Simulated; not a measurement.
# Eu₂CuO₄ seen along its three axes

Eu₂CuO₄, tetragonal, space group I4/mmm (No. 139); a = 3.836 Å and c = 11.696 Å. Cell and atoms were relaxed with PBEsol with D3(BJ) dispersion.

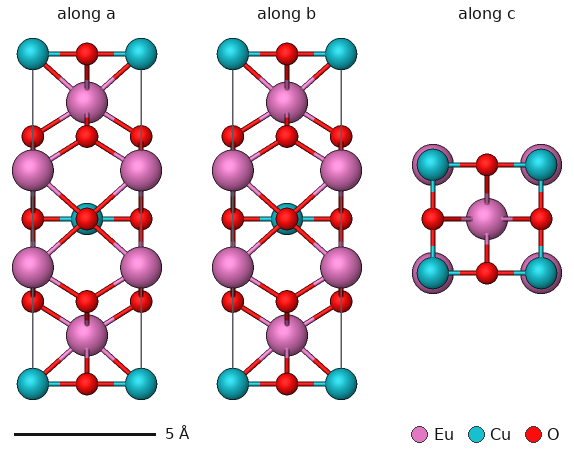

Down c the outline of the cell is a square, 3.84 Å on a side. The other two views show the cell's height c = 11.70 Å.

Atoms that lie behind one another merge in such a view: the 39 balls drawn show at 21 places down a, 21 places down b and 9 places down c.

The run says nothing on whether this crystal structure is the stable one.

Run time: 2.1 min on 8 threads of Arm Neoverse V2, shared host (cell relaxation, PBEsol+D3(BJ), spin-polarised, Eu2CuO4, 7 atoms, k-mesh 10×10×10, cutoff 420 eV).
